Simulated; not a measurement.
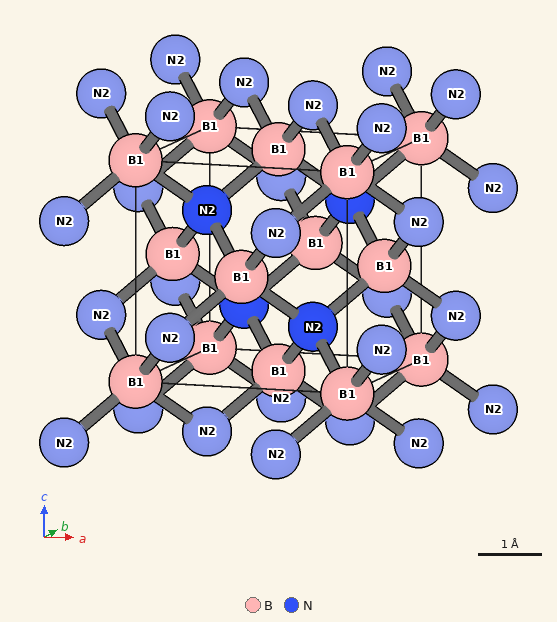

**Figure 1.** The structure (ball-and-stick view of the cell 4 times as large as that of the calculation, set on its symmetry axes, seen slightly off an axis; neighbours outside the cell are drawn fainter; atoms are numbered from 1 in the order of the input). An atom can appear more than once, as a periodic image. Near neighbours in the periodic cell (some may lie outside the picture): B has 4 N at 1.56 Å; N has 4 B at 1.56 Å.

## Run report: BN, single-point calculation

- system: BN (F-43m, 2 atoms in the cell)
- method: independent-particle optics of PBE bands, plane waves, PAW, no spin polarisation

The structure derives from an entry of the Crystallography Open Database. The geometry comes from this level: r2SCAN. It belongs to a series of runs on one base structure; here: scissors to the HSE06 direct gap. Figures and captions count atoms from 1; the log counts them from 0 in places.

Input
```yaml
crystal:
  lattice:
    - [0.0, 1.8048245542, 1.8048245542]
    - [1.8048245542, 0.0, 1.8048245542]
    - [1.8048245542, 1.8048245542, 0.0]
  atoms:
    - { symbol: B, position: [0.0, 0.0, 0.0] }
    - { symbol: "N", position: [0.25, 0.25, 0.25] }
kpoints:
  mp_grid: { grid: [10, 10, 10] }
hamiltonian:
  xc: pbe
scf:
  occupations: { method: fixed }
output:
  optics:
    e_range: [0, 19]
    de: 0.05
    sigma: 0.1
    bands: { spectra_wanted_up_to: 19 }
    scissors: 1.74
```

Launched with:
```bash
dft run input.yaml --threads 4 --pin off --max-ram 3686MiB --backend cpu --events-out ev --progress --plain --runs-dir out
```

Log
```
Engine: dft, aarch64-unknown-linux-gnu
Pseudopotentials: kind: paw
Pseudopotential: B, paw, valence charge 3, recommended cutoff 420 eV (normal), B.paw
Pseudopotential: N, paw, valence charge 5, recommended cutoff 420 eV (normal), N.paw
Functional definition: PBE
  parameter kappa = 0.804
  parameter beta = 0.06672455060314922
  exchange = pbe_x(kappa = kappa, mu = beta*pi^2/3)
  correlation = pbe_c(beta = beta)
Crystal: 2 atoms, lattice volume = 11.758 Å³
Basis set: ecut = 420 eV, 259 PW (Γ)
Bands: 8, of which v1, the nominal top of the filled ones, is band 4 counted from 1 (3 counted from 0)
Symmetry: 24 space group operations
Space group: F-43m (ITA 216), of the structure as read, at distance tolerance 2.3e-5 Å
k-points: 47 of 1000 (time reversal used)
Non-local potential: B, projectors of the file, l = 0: 2, l = 1: 2, l = 2: 1
Non-local potential: N, projectors of the file, l = 0: 2, l = 1: 2, l = 2: 1
PAW form: soft (Blöchl's): semilocal exchange-correlation on the pseudo side does not see the compensation charge
PAW one-centre angular grid: B, 110 points (default); XC on 64 Gauss nodes
PAW one-centre angular grid: N, 110 points (default); XC on 64 Gauss nodes
Initial density: superposition of atomic densities (neutral atoms: chi_scale 0, normalization atom), corrected by the library's trained network
Initial wavefunctions: pseudopotential atomic-orbital guess
Functional: x = pbe(κ = 0.804, μ = 0.2195149727645171), c = pbe(β = 0.06672455060314922)
SCF iter   1: F=—  HF=-542.273522 eV  |F-HF|=—  |Δ(HF+E_count)|=         —  Δρ=1.53e-3  dr2=1.32e-4  ethr=1.77e-3  ⟨swp⟩=3.8  Hψ=2142  notcnv=0  defer=74
preconditioner: auto → none  [insulator: Δε(μ)=4.478 eV  Ē_g=20.075 eV  n_scr=0 (ndim 8)  ℏωp=30.6 eV  f_vac=0.000  ε∞_Penn≈3.3]
SCF iter   2: F=—  HF=-542.273662 eV  |F-HF|=—  |Δ(HF+E_count)|=   1.41e-4  Δρ=8.18e-4  dr2=2.18e-5  ethr=1.64e-6  ⟨swp⟩=2.0  Hψ=1028  notcnv=0  defer=83
SCF iter   3: F=—  HF=-542.273711 eV  |F-HF|=—  |Δ(HF+E_count)|=   4.91e-5  Δρ=3.47e-4  dr2=5.34e-6  ethr=2.73e-7  ⟨swp⟩=2.3  Hψ=556  notcnv=0  defer=40
SCF iter   4: F=—  HF=-542.273726 eV  |F-HF|=—  |Δ(HF+E_count)|=   1.41e-5  Δρ=2.21e-5  dr2=1.56e-8  ethr=6.67e-8  ⟨swp⟩=2.3  Hψ=544  notcnv=0
SCF iter   5: F=—  HF=-542.273726 eV  |F-HF|=—  |Δ(HF+E_count)|=   6.88e-8  Δρ=6.89e-6  dr2=1.35e-9  ethr=1.95e-10  ⟨swp⟩=2.4  Hψ=525  notcnv=0
SCF iter   6: F=—  HF=-542.273726 eV  |F-HF|=—  |Δ(HF+E_count)|=   3.74e-9  Δρ=7.18e-7  dr2=2.07e-11  ethr=1.69e-11  ⟨swp⟩=2.0  Hψ=553  notcnv=0
SCF iter   7: F=-542.273726 eV  HF=-542.273726 eV  |F-HF|=6.82e-13  |Δ(HF+E_count)|=  2.61e-12  Δρ=2.28e-7  dr2=2.17e-12  ethr=1.00e-12  ⟨swp⟩=2.9  Hψ=1248  notcnv=0
SCF 1 converged in 7 iterations: F = -542.273726 eV  dr2 = 2.17e-12
  greatest PAW one-centre occupation: 0.787 electrons in one spin orbital (limit 2), on the N atom at site 1 (counted from 0), in its partial waves of l = 0
```

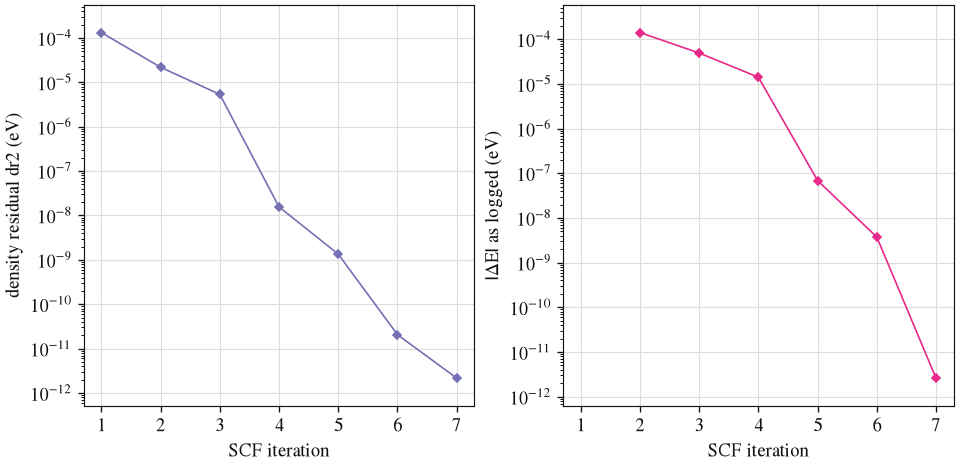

**Figure 2.** Convergence of the self-consistent field: density residual dr2 and size of the energy change against the SCF iteration. The residual falls at every step.

```
NSCF: frozen V_eff on 47 k-points
Optics k sum: 0 of 47 k-points
Optics k sum: 3 of 47 k-points
Optics k sum: 5 of 47 k-points
Optics k sum: 8 of 47 k-points
Optics k sum: 10 of 47 k-points
Optics k sum: 12 of 47 k-points
Optics k sum: 15 of 47 k-points
Optics k sum: 17 of 47 k-points
Optics k sum: 19 of 47 k-points
Optics k sum: 22 of 47 k-points
Optics k sum: 24 of 47 k-points
Optics k sum: 26 of 47 k-points
Optics k sum: 29 of 47 k-points
Optics k sum: 31 of 47 k-points
Optics k sum: 33 of 47 k-points
Optics k sum: 36 of 47 k-points
Optics k sum: 38 of 47 k-points
Optics k sum: 40 of 47 k-points
Optics k sum: 43 of 47 k-points
Optics k sum: 45 of 47 k-points
Optics k sum: 47 of 47 k-points
Optics k sum: 0 of 47 k-points
Optics k sum: 3 of 47 k-points
Optics k sum: 5 of 47 k-points
Optics k sum: 8 of 47 k-points
Optics k sum: 10 of 47 k-points
Optics k sum: 12 of 47 k-points
Optics k sum: 15 of 47 k-points
Optics k sum: 17 of 47 k-points
Optics k sum: 19 of 47 k-points
Optics k sum: 22 of 47 k-points
Optics k sum: 24 of 47 k-points
Optics k sum: 26 of 47 k-points
Optics k sum: 29 of 47 k-points
Optics k sum: 31 of 47 k-points
Optics k sum: 33 of 47 k-points
Optics k sum: 36 of 47 k-points
Optics k sum: 38 of 47 k-points
Optics k sum: 40 of 47 k-points
Optics k sum: 43 of 47 k-points
Optics k sum: 45 of 47 k-points
Optics k sum: 47 of 47 k-points
NSCF: frozen V_eff on 1 k-points
NSCF: frozen V_eff on 1 k-points
output.optics: what the bands over the 11 summed would add to eps1, eps2 and the energy-loss function is held between a lower and an upper bound (5 Lanczos steps). eps1, eps2 and their loss function (loss_summed_bands) are given on every row as the summed bands alone make them. Along an axis, on a row where the two bounds hold the loss function to about 1 % of the greater of itself and 0.5 % of |1/eps|, its cell (loss_completed) is given, with the completed eps1 and eps2 that it is formed of (a cell that is left empty reads nan in the table and null in the record). The two bounds hold it so along every axis on all 381 rows up to 19.000 eV. The run works to bound the rows up to 19.000 eV and no higher ones: a peak of the loss function over that energy may be left empty with no warning. To have the run work for it, set output.optics.bands.spectra_wanted_up_to to a higher energy. perfect_screening_sum, loss_f_sum_n_eff and, beside carriers, perfect_screening_limit are those of loss_summed_bands: over the bounded function the two sums would run over rows that are not all bounded, and lack what the bands left out lay past the top of the energy grid. Bounded is said of the bands left out alone, which are those that the basis at basis.ecutwfc holds: it says nothing of that cutoff, of the k-point mesh, of what the sum inside its cells errs by (eps2_relative_error), of the factors of all_electron_strengths, nor of how far the SCF is converged. The bands left out are taken at the k-points, and what their mean over the points' cells stands off that by is in neither bound: the run's estimate of it, which the test of a row counts in, is 0.03 % of |eps| at the most among the values given; where the mean stood off by over 0.5 % the points' spread read 0.1 to 3 times that
SCF converged after 7 iterations
Free energy (F): -542.273726 eV
Harris-Foulkes:  -542.273726 eV  (|F-HF|=6.82e-13)
Internal energy: -542.273726 eV  (E = F + TS)
E sigma→0 (E₀):  -542.273726 eV
Fermi energy:    11.251209 eV
--- Per-component energies (eV) ---
  E_band       = 26.837259
  E_kinetic    = 185.881472
  E_local      = -174.864110  (includes V_loc(G=0)·N_el)
  E_nonlocal   = 56.622750
  E_hartree    = 48.993441
  E_xc         = -93.512545
  E_vxc        = -116.316997  (∫ρ·V_xc dr)
  E_paw        = -206.478924  (= ΣΔE_a)
  E_vpaw       = -22.472844  (= ΣTr[D̂ρ^β])
  E_aug_tail   = 0.000104  (compensation charges beyond the density's cutoff)
  E_ewald      = -358.915914
  E_smearing   = -0.000000  (= −TS)
  E_closure    = 0.000000  (closes the sum)
  Σ components = -542.273726   (vs F -542.273726, Δ=0.00e0)
--- Band table (eV; the first three rows and the last of 47) ---
  k-point 0: bands = ["-9.0310", "11.2512", "11.2512", "11.2512", "20.1034", "20.1034", "20.1034", "21.6452"]
  k-point 1: bands = ["-8.7868", "9.9799", "10.9976", "10.9976", "20.3798", "20.4890", "20.4890", "22.4400"]
  k-point 2: bands = ["-8.0683", "7.2555", "10.4234", "10.4234", "20.7581", "21.2860", "21.2860", "24.1028"]
  k-point 46: bands = ["-3.1373", "3.3236", "4.6396", "4.8518", "20.0398", "24.3160", "25.4223", "27.3322"]
```

File optics_head.txt
```
# E[eV]	eps2_xx	eps2_yy	eps2_zz	eps2_xy	eps2_xz	eps2_yz	eps1_xx	eps1_yy	eps1_zz	eps1_xy	eps1_xz	eps1_yz	loss_summed_bands_xx	loss_summed_bands_yy	loss_summed_bands_zz	eps1_completed_xx	eps1_completed_yy	eps1_completed_zz	eps2_completed_xx	eps2_completed_yy	eps2_completed_zz	loss_completed_xx	loss_co
# format = dft-optics/6
# eps_inf(xx yy zz) = 4.263307 4.263307 4.263307
# eps_inf_bands = all
# eps_inf_summed_bands(xx yy zz) = 4.205347 4.205347 4.205347
# eps_inf_completed(xx yy zz) = 4.263307 4.263307 4.263307
# k_sum = mesh_cells
# eps2_relative_error = 0.0015
# eps_inf_relative_error = 0.0047
# f_sum_n_eff(xx yy zz) = 6.258941 6.258941 6.258941 of n_electrons = 8.000000
# f_sum_n_eff_momentum_only(xx yy zz) = 6.738919 6.738919 6.738919
# loss_f_sum_n_eff(xx yy zz) = 6.991348 6.991348 6.991348
# perfect_screening_sum(xx yy zz) = 0.762207 0.762207 0.762207
# perfect_screening_sum_on_rows(xx yy zz) = 0.762207 0.762207 0.762207
# the maxima of the summed bands' own loss function (the loss_summed_bands columns) are measured between the rows too: peak_sampling_summed_bands says what part of their heights the rows count for, and missed_extrema_summed_bands lists those of which they count for under four fifths, the half width
# peak_sampling_summed_bands_xx(least_part_sampled least_sampled_at_ev n_extrema n_missed) = 9.998061e-1 12.880045199053583 4 0
# peak_sampling_summed_bands_yy(least_part_sampled least_sampled_at_ev n_extrema n_missed) = 9.998061e-1 12.880045199053587 4 0
# peak_sampling_summed_bands_zz(least_part_sampled least_sampled_at_ev n_extrema n_missed) = 9.998061e-1 12.880045199053626 4 0
# peak_sampling_completed and missed_extrema_completed say the same of the loss function that is bounded in the bands left out (the loss_completed columns), of its maxima between two points that are bounded alone
# peak_sampling_completed_xx(least_part_sampled least_sampled_at_ev n_extrema n_missed) = 9.998658e-1 12.883185300869897 4 0
# peak_sampling_completed_yy(least_part_sampled least_sampled_at_ev n_extrema n_missed) = 9.998658e-1 12.88318530086992 4 0
# peak_sampling_completed_zz(least_part_sampled least_sampled_at_ev n_extrema n_missed) = 9.998658e-1 12.88318530086991 4 0
# n_bands = 11
# n_bands_set_by = photon_energy
# the loss_summed_bands columns' heights are not shown to be converged in n_bands (drawn for output.optics.bands)
# valid_up_to_ev = 26.026804
# least_direct_gap_ev = 8.852186e0 at k(fractional) = 0.000000 0.000000 0.000000, k_point = 0, channel = 0, bands = 3 4 (counted from 0)
# evaluated_top_ev = 52.900000
# all_electron_strengths = true
# band_completion = completed
# the eps1, eps2 and loss_summed_bands columns, and eps_inf_summed_bands or eps1_interband_at_0, are the summed bands' own on every row. eps_inf is eps_inf_completed where that is given along all three axes. loss_summed_bands is the loss function of that eps1 and eps2 (beside carriers the total's).
# response = whole
# tolerance = 0.01
# method = lanczos_chains
# lanczos_steps = 5
# chains_run = together
# ended_by = wanted_rows_settled
# boundable_up_to_ev = 26.026804
# wanted_up_to_ev = 19.000000
# the run works to bound the rows up to wanted_up_to_ev and no higher ones, so that a peak of the completed columns over that energy may read nan with no warning: a higher spectra_wanted_up_to under output.optics.bands (a deck at auto types it in the place of auto) has the run work for it too
# change_inside_cells = 0.0003 (estimated)
# the bands left out are taken at the k-points, and what their mean over the points' cells stands off that by is in neither bound: this much, as a part of |eps| at the most among the values given, which the test of a row counts in (under method = linear_solves it holds an estimate of how far a sum a
# bound_at_0(xx yy zz) = bounded bounded bounded
# rows_by_bound_xx(bounded bounds_too_wide limited_by_band_error limited_by_mesh_spread above_boundable_range not_finite) = 381 0 0 0 0 0
# rows_by_bound_yy(bounded bounds_too_wide limited_by_band_error limited_by_mesh_spread above_boundable_range not_finite) = 381 0 0 0 0 0
# rows_by_bound_zz(bounded bounds_too_wide limited_by_band_error limited_by_mesh_spread above_boundable_range not_finite) = 381 0 0 0 0 0
# bounded_ranges_ev_xx = 0.000000-19.000000
# bounded_ranges_ev_yy = 0.000000-19.000000
# bounded_ranges_ev_zz = 0.000000-19.000000
```

Results in brief

```tsv
quantity	value
outcome	converged
space group (tolerance 0.01 Å)	F-43m (216)
electrons treated	8
free energy	−542.2737 eV
Fermi energy	11.251 eV
gap on the k-point mesh	4.48 eV
hardware	4 threads of Arm Neoverse V2, 24 GiB of memory available, shared host
wall time	1.6 s (CPU time 5 s)
peak memory	0.43 GiB
```
